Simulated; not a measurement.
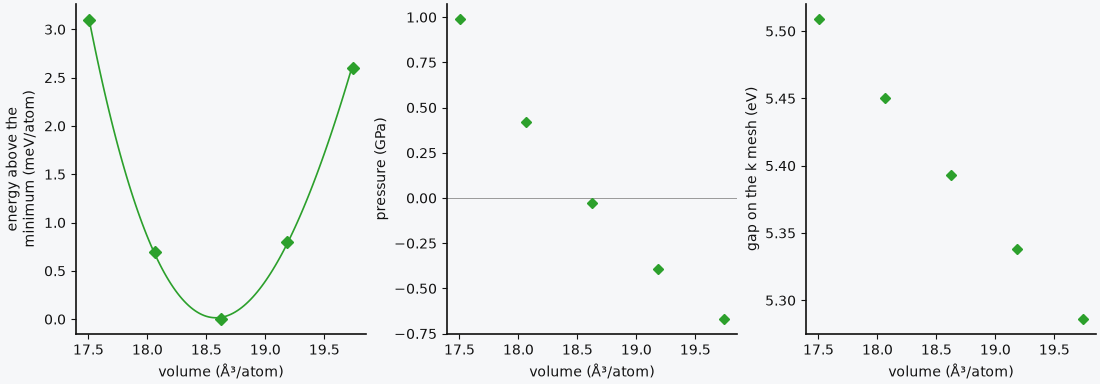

The plot gives the computed energy above the minimum, pressure and gap on the k mesh against volume for RbClO₄, space group F-43m (No. 216).

Cell as given: a = 5.406 Å, b = 5.406 Å, c = 5.406 Å, α = 60.00°, β = 60.00°, γ = 60.00°; 6 atoms.

How it was computed, with an electronic-structure code: third-order Birch-Murnaghan fit to density functional energies at scaled volumes of the given relaxed cell, shape and atoms relaxed at each volume (as far as symmetry leaves them free); energies count from the fitted minimum; plane waves with PAW datasets, Γ-centred k mesh. Level: PBEsol, no spin polarisation.

```csv
setting,value
wave cutoff,420 eV
k mesh,6×6×6
occupations,Gaussian
smearing width,0.02 eV
```

Tabulate the plotted points.

```json
{"volume (Å³/atom)": "17.505", "energy above the minimum (meV/atom)": "3.1", "pressure (GPa)": "0.99", "gap on the k mesh (eV)": "5.509"}
{"volume (Å³/atom)": "18.064", "energy above the minimum (meV/atom)": "0.7", "pressure (GPa)": "0.42", "gap on the k mesh (eV)": "5.450"}
{"volume (Å³/atom)": "18.623", "energy above the minimum (meV/atom)": "0.0", "pressure (GPa)": "-0.03", "gap on the k mesh (eV)": "5.393"}
{"volume (Å³/atom)": "19.182", "energy above the minimum (meV/atom)": "0.8", "pressure (GPa)": "-0.39", "gap on the k mesh (eV)": "5.338"}
{"volume (Å³/atom)": "19.740", "energy above the minimum (meV/atom)": "2.6", "pressure (GPa)": "-0.67", "gap on the k mesh (eV)": "5.286"}
```

Wall time of the runs with 6 atoms in the input, where recorded: PBEsol cell relaxation, 7.9 s; PBEsol relaxation (4 runs), 14 to 16 s each. They ran on one thread of Intel Xeon Platinum 8124M (Skylake/Cascade Lake). Launch command: `dft run input.yaml --threads 1 --pin off --max-ram 2560MiB --backend cpu --events-out ev --progress --plain --runs-dir out`. The times give a sense of scale, and aren't a controlled comparison. The hosts were shared with other jobs. The program was a development build.
